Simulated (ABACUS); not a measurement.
# Single-point calculation at one volume of an equation of state, with input and output: Tb (part 1 of 2)

System: Tb (P6₃/mmc, 2 atoms in the cell).
Method: Kohn-Sham DFT of a periodic cell, LDA, PseudoDojo NC SR 0.4.1 PBE standard, lanthanides 3+ (f in core), no spin polarisation (ABACUS 3.10.1).

The structure derives from an entry of the Crystallography Open Database. It belongs to a series of runs on one base structure; here: volume scaled by 0.98.

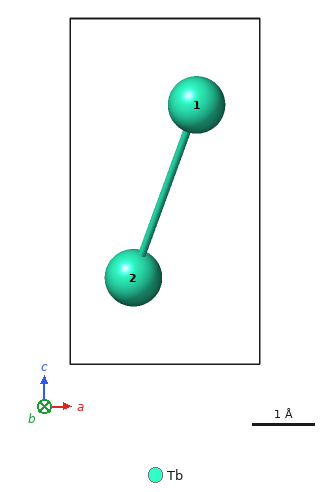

**Figure 1.** The structure (ball-and-stick view of the cell of the calculation, along the b axis; atoms are numbered from 1 in the order of the input). An atom can appear more than once, as a periodic image.

Input
```
INPUT_PARAMETERS
suffix              Tb
calculation         scf
basis_type          pw
pseudo_dir          ./
symmetry            1
dft_functional      pz
ecutwfc             50
pseudo_rcut         10
nspin               1
nbands              15
ks_solver           dav
smearing_method     fd
smearing_sigma      0.00367493
scf_thr             1e-08
scf_nmax            100
mixing_type         broyden
mixing_beta         0.7
cal_force           1
cal_stress          1
kpar                4
```

File STRU
```
ATOMIC_SPECIES
Tb 158.9254 Tb.upf

LATTICE_CONSTANT
1.8897261246

LATTICE_VECTORS
3.5768314866 0.0000000000 0.0000000000
-1.7884157433 3.0976269324 0.0000000000
0.0000000000 0.0000000000 5.6553867681

ATOMIC_POSITIONS
Cartesian

Tb
0.0
2
1.7884157435 1.0325423107 4.2415400761 1 1 1
-0.0000000002 2.0650846217 1.4138466920 1 1 1
```

File KPT
```
K_POINTS
0
Gamma
6 6 4 0 0 0
```

Command:
```bash
OMP_NUM_THREADS=1 mpirun -np 4 abacus > log
```

The program's output
```
ABACUS v3.10.1

               Atomic-orbital Based Ab-initio Computation at UStc

 ------------------------------------------------------------------------------------

 READING GENERAL INFORMATION
                           global_out_dir = OUT.Tb/
                           global_in_card = INPUT
                               pseudo_dir = ./
                              orbital_dir =
                                    DSIZE = 4
                                    GSIZE = 1

 READING UNITCELL INFORMATION
                                    ntype = 1
                  lattice constant (Bohr) = 1.88973
              lattice constant (Angstrom) = 1

 READING ATOM TYPE 1
                               atom label = Tb
                      L=0, number of zeta = 1
                      L=1, number of zeta = 1
                      L=2, number of zeta = 1
             number of atom for this type = 2

                        TOTAL ATOM NUMBER = 2
CARTESIAN COORDINATES ( UNIT =       1.889726124600 Bohr ).
    atom                   x                   y                   z     mag                  vx                  vy                  vz
tauc_Tb1            1.7884157435        1.0325423107        4.2415400761  0.0000        0.0000000000        0.0000000000        0.0000000000
tauc_Tb2           -0.0000000002        2.0650846217        1.4138466920  0.0000        0.0000000000        0.0000000000        0.0000000000

                          Volume (Bohr^3) = 422.85
                             Volume (A^3) = 62.6599

 Lattice vectors: (Cartesian coordinate: in unit of a_0)
             +3.57683                  +0                  +0
             -1.78842            +3.09763                  +0
                   +0                  +0            +5.65539
 Reciprocal vectors: (Cartesian coordinate: in unit of 2 pi/a_0)
            +0.279577           +0.161414                  -0
                   -0           +0.322828                  -0
                   +0                  -0           +0.176823
 The esolver type has been set to : ksdft_pw

                PAO radial cut off (Bohr) = 10

 Read in pseudopotential file is Tb.upf
                     pseudopotential type = NC
          exchange-correlation functional = PBE
                 nonlocal core correction = 1
                        valence electrons = 11
                                     lmax = 3
                           number of zeta = 4
                     number of projectors = 7
                           L of projector = 0
                           L of projector = 0
                           L of projector = 1
                           L of projector = 1
                           L of projector = 2
                           L of projector = 2
                           L of projector = 3
 XC functional updated to : pz
          exchange-correlation functional = PZ
     initial pseudo atomic orbital number = 20

 SETUP THE ELECTRONS NUMBER
            electron number of element Tb = 11
      total electron number of element Tb = 22
            AUTOSET number of electrons:  = 22
                           occupied bands = 11
                                   NBANDS = 15
                                   NLOCAL = 18

 SETUP THE PLANE WAVE BASIS
 energy cutoff for charge/potential (unit:Ry) = 200
            fft grid for charge/potential = [ 32, 32, 50 ]
                        fft grid division = [ 1, 1, 1 ]
        big fft grid for charge/potential = [ 32, 32, 50 ]
                                     nbxx = 51200
                                     nrxx = 51200

 SETUP PLANE WAVES FOR CHARGE/POTENTIAL
                    number of plane waves = 20185
                         number of sticks = 637

 PARALLEL PW FOR CHARGE/POTENTIAL
     PROC   COLUMNS(POT)             PW
        1            637          20185
 --------------- sum -------------------
        1            637          20185
                            number of |g| = 1016
                                  max |g| = 18.0509
                                  min |g| = 0

----------- Double Check Mixing Parameters Begin ------------
mixing_type: broyden
mixing_beta: 0.7
mixing_gg0: 1
mixing_gg0_min: 0.1
mixing_ndim: 8
----------- Double Check Mixing Parameters End ------------

 LATTICE VECTORS: (CARTESIAN COORDINATE: IN UNIT OF A0)
             +3.57683                  +0                  +0
             -1.78842            +3.09763                  +0
                   +0                  +0            +5.65539
                       right hand lattice = 1
                                   NORM_A = 3.57683
                                   NORM_B = 3.57683
                                   NORM_C = 5.65539
                           ALPHA (DEGREE) = 90
                           BETA  (DEGREE) = 90
                           GAMMA (DEGREE) = 120

 The lattice vectors have been changed (STRU_SIMPLE.cif)

(for optimal symmetric configuration:)
                             BRAVAIS TYPE = 4
                     BRAVAIS LATTICE NAME = 04. Hexagonal cell
                                    ibrav = 4
                                    IBRAV = 4
                                  BRAVAIS = HEXAGONAL CELL
                       LATTICE CONSTANT A = 3.57683
                                C/A RATIO = 1.58112
Original cell was already a primitive cell.
                        ROTATION MATRICES = 24
              PURE POINT GROUP OPERATIONS = 12
                   SPACE GROUP OPERATIONS = 24
                                       C2 = 3
                                       C3 = 2
                                       C4 = 0
                                       C6 = 0
                                       S1 = 3
                                       S3 = 0
                                       S4 = 0
                                       S6 = 2
                              POINT GROUP = D_3d
                                       C2 = 7
                                       C3 = 2
                                       C4 = 0
                                       C6 = 2
                                       S1 = 7
                                       S3 = 2
                                       S4 = 0
                                       S6 = 2
               POINT GROUP IN SPACE GROUP = D_6h

 SETUP K-POINTS
                                    nspin = 1
                   Input type of k points = Monkhorst-Pack(Gamma)
                                   nkstot = 144
                       right hand lattice = 1
(for reciprocal lattice: )
                             BRAVAIS TYPE = 4
                     BRAVAIS LATTICE NAME = 04. Hexagonal cell
                                    ibrav = 4
                       right hand lattice = 1
(for k-lattice: )
                             BRAVAIS TYPE = 4
                     BRAVAIS LATTICE NAME = 04. Hexagonal cell
                                    ibrav = 4
                       right hand lattice = 1
                        ROTATION MATRICES = 24
                               nkstot_ibz = 21
K-POINTS REDUCTION ACCORDING TO SYMMETRY
     IBZ    DIRECT_X    DIRECT_Y    DIRECT_Z  WEIGHT  ibz2bz
       1  0.00000000  0.00000000  0.00000000  0.0069       0
       2 -0.16666667  0.16666667  0.00000000  0.0417       1
       3 -0.33333333  0.33333333  0.00000000  0.0417       2
       4  0.50000000  0.50000000  0.00000000  0.0208       3
       5 -0.16666667  0.33333333  0.00000000  0.0417       7
       6  0.50000000  0.33333333  0.00000000  0.0833       8
       7  0.33333333  0.33333333  0.00000000  0.0139      14
       8  0.00000000  0.00000000  0.25000000  0.0139      36
       9 -0.16666667  0.16666667  0.25000000  0.0833      37
      10 -0.33333333  0.33333333  0.25000000  0.0833      38
      11  0.50000000  0.50000000  0.25000000  0.0417      39
      12 -0.16666667  0.33333333  0.25000000  0.0833      43
      13  0.50000000  0.33333333  0.25000000  0.1667      44
      14  0.33333333  0.33333333  0.25000000  0.0278      50
      15  0.00000000  0.00000000  0.50000000  0.0069      72
      16 -0.16666667  0.16666667  0.50000000  0.0417      73
      17 -0.33333333  0.33333333  0.50000000  0.0417      74
      18  0.50000000  0.50000000  0.50000000  0.0208      75
      19 -0.16666667  0.33333333  0.50000000  0.0417      79
      20  0.50000000  0.33333333  0.50000000  0.0833      80
      21  0.33333333  0.33333333  0.50000000  0.0139      86

                               nkstot now = 21
[... K-POINTS DIRECT COORDINATES: 21 rows ...]

           k-point number in this process = 6
       minimum distributed K point number = 5
[... stars of the k points ...]

[... K-POINTS CARTESIAN COORDINATES: 6 rows ...]

[... K-POINTS DIRECT COORDINATES: 6 rows ...]

 SETUP PLANE WAVES FOR WAVE FUNCTIONS
     energy cutoff for wavefunc (unit:Ry) = 50
              fft grid for wave functions = [ 32, 32, 50 ]
                    number of plane waves = 3681
                         number of sticks = 199

 PARALLEL PW FOR WAVE FUNCTIONS
     PROC   COLUMNS(POT)             PW
        1            199           3681
 --------------- sum -------------------
        1            199           3681

 SETUP NONLOCAL PSEUDOPOTENTIALS IN PLANE WAVE BASIS
 Tb non-local projectors:
 projector 1 L=0
 projector 2 L=0
 projector 3 L=1
 projector 4 L=1
 projector 5 L=2
 projector 6 L=2
 projector 7 L=3
      TOTAL NUMBER OF NONLOCAL PROJECTORS = 50

 Init Non-Local PseudoPotential table :
 Init Non-Local-Pseudopotential done.

                                     npwx = 2563

 Make real space PAO into reciprocal space.
       max mesh points in Pseudopotential = 1001
     dq(describe PAO in reciprocal space) = 0.01
                                    max q = 853

 number of pseudo atomic orbitals for Tb is 4
WARNING: norm of atomic wavefunction # 3 of atomic type Tb is 0.999439, renormalized
WARNING: norm of atomic wavefunction # 4 of atomic type Tb is 0.999197, renormalized

 -------------------------------------------
 SELF-CONSISTENT
 -------------------------------------------
                                 init_chg = atomic

 PW ALGORITHM --------------- ION=   1  ELEC=   1--------------------------------
 Notice: Threshold on eigenvalues was too large.
 hsover_error=0.22 > DRHO=0.0128709
 Origin diag ethr = 0.01
 New diag ethr = 5.85043e-05

 Density error is 0.0131254912074
                          Error Threshold = 5.85043034877e-05
----------------------------------------------------------
     Energy           Rydberg                 eV
```

Run time: the LDA equation of state behind this (2 atoms in its input) took 3.9 s of wall time on 4 MPI ranks of Intel Xeon Platinum 8375C (Ice Lake). The host was shared, so the time is rough.
